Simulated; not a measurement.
# CdAs₂: zone-centre modes as displacements

CdAs₂ in the tetragonal space group I4₁22; a = 7.855 Å and c = 4.612 Å. Drawn are two of the zone-centre modes. The arrows give direction and relative size of each atom's displacement. Modes computed with LDA by linear response (a plane-wave cutoff of 420 eV and 8 × 8 × 8 k-points), at the computed lattice constants.

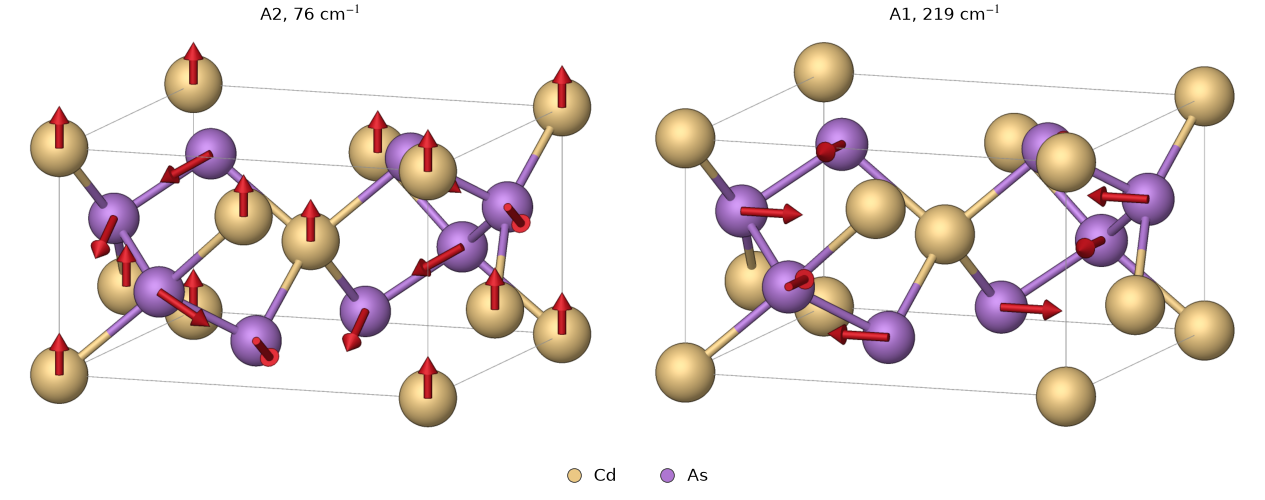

The A2 mode at 76 cm⁻¹: As has 74 % of the kinetic energy. It absorbs infrared light. The A1 mode at 219 cm⁻¹: only As atoms move. It absorbs no infrared light. The electric field that a polar vibration sets up near the zone centre splits off a longitudinal mode at a higher frequency, which isn't drawn here.

The run (DFPT phonons, LDA, CdAs2, 6 atoms, k-mesh 8×8×8, cutoff 420 eV) took 50 min on 4 threads of Intel Xeon at 2.50GHz (Skylake/Cascade Lake), shared host.
